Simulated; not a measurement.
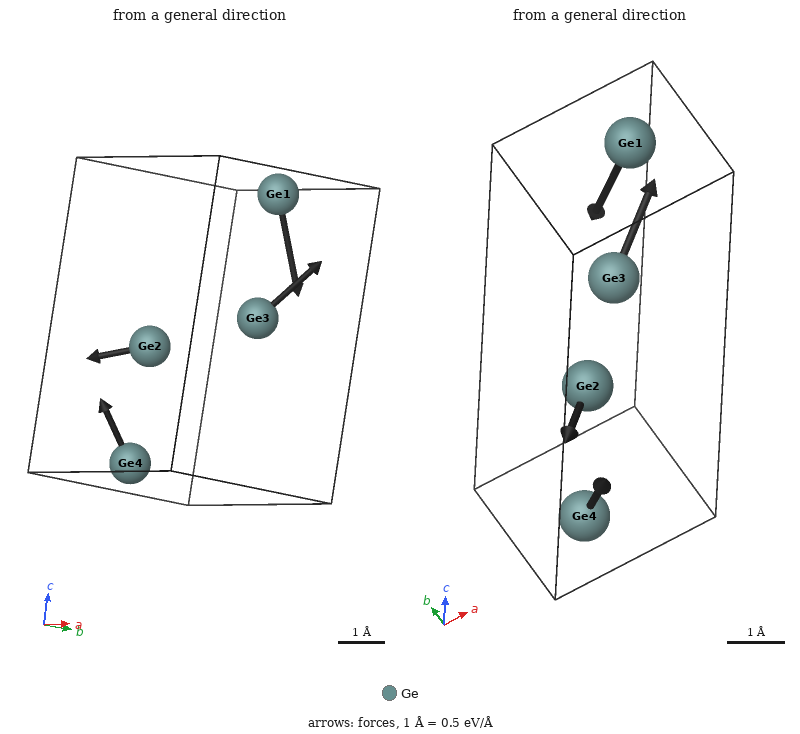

Spheres-only drawing of the structure, looking from two general directions. The frame is the cell (the run's own, in a reduced setting); atoms at its boundary are shown with their periodic copies. The arrows are the computed forces on the atoms.

System: Ge. All computed values are from DFT PBEsol, scalar-relativistic, plane waves, PAW. Settings: plane waves to 420 eV, k-points about 0.16 Å⁻¹ apart, Gaussian smearing of 0.15 eV, no spin polarisation.

Q: Is this an equilibrium geometry?

A: No. The atoms still feel forces of up to about 0.96 eV/Å, far above a usual threshold of 0.01 to 0.03 eV/Å.

Q: Identify the atom with the maximum force.

A: Ge1, about 0.96 eV/Å.

Its origin is a structure listed in the Materials Project. The cell was then strained or its atoms displaced on purpose. A calculation with the program used it as input.

The PBEsol single point behind this (4 atoms in its input) took 79 s of wall time on 2 threads of AMD EPYC 7R43 (Zen 3), with a peak memory of 1.5 GiB. The host was shared with other jobs. The program was a development build.
